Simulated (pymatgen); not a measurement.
# Powder pattern of Re₃B

Re₃B, orthorhombic, space group Cmcm (No. 63), a = 2.890 Å, b = 9.313 Å and c = 7.258 Å. This is a computed pattern, not a measured one: kinematic neutron intensities for neutrons of 2.0775 Å from 10° to 80°, with the atoms at rest, nuclear scattering alone. Lines under 0.5 % of the strongest are left out.

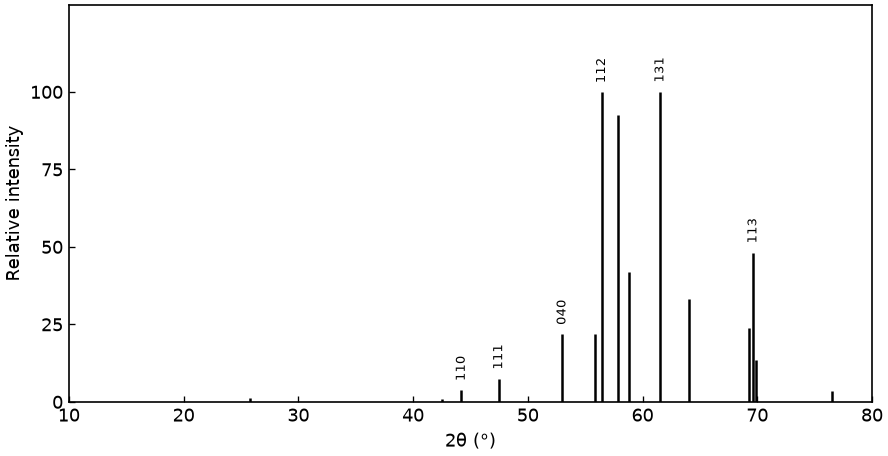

The highest line, (131), stands at 2θ = 61.53° (d = 2.031 Å). The next strongest, (112) at 56.44°, reaches 100 % of it. The first line, (020) at 25.78°, comes from the widest-spaced planes that reflect noticeably, 4.657 Å apart. h + k is even for every line, because the cell is C-centred.

The nine strongest lines:

| 2θ (°) | d (Å) | hkl | planes | relative intensity |
| --- | --- | --- | --- | --- |
| 52.99 | 2.328 | 040 | 2 | 22 |
| 55.88 | 2.217 | 041 | 4 | 22 |
| 56.44 | 2.197 | 112 | 8 | 100 |
| 57.87 | 2.147 | 023 | 4 | 93 |
| 58.82 | 2.115 | 130 | 4 | 42 |
| 61.53 | 2.031 | 131 | 8 | 100 |
| 64.02 | 1.960 | 042 | 4 | 33 |
| 69.28 | 1.827 | 132 | 8 | 24 |
| 69.63 | 1.819 | 113 | 8 | 48 |

Cost of the run (pymatgen, neutron powder pattern, Re3B): 1.5 s of wall time on 1 thread of Arm Neoverse V1, shared host.
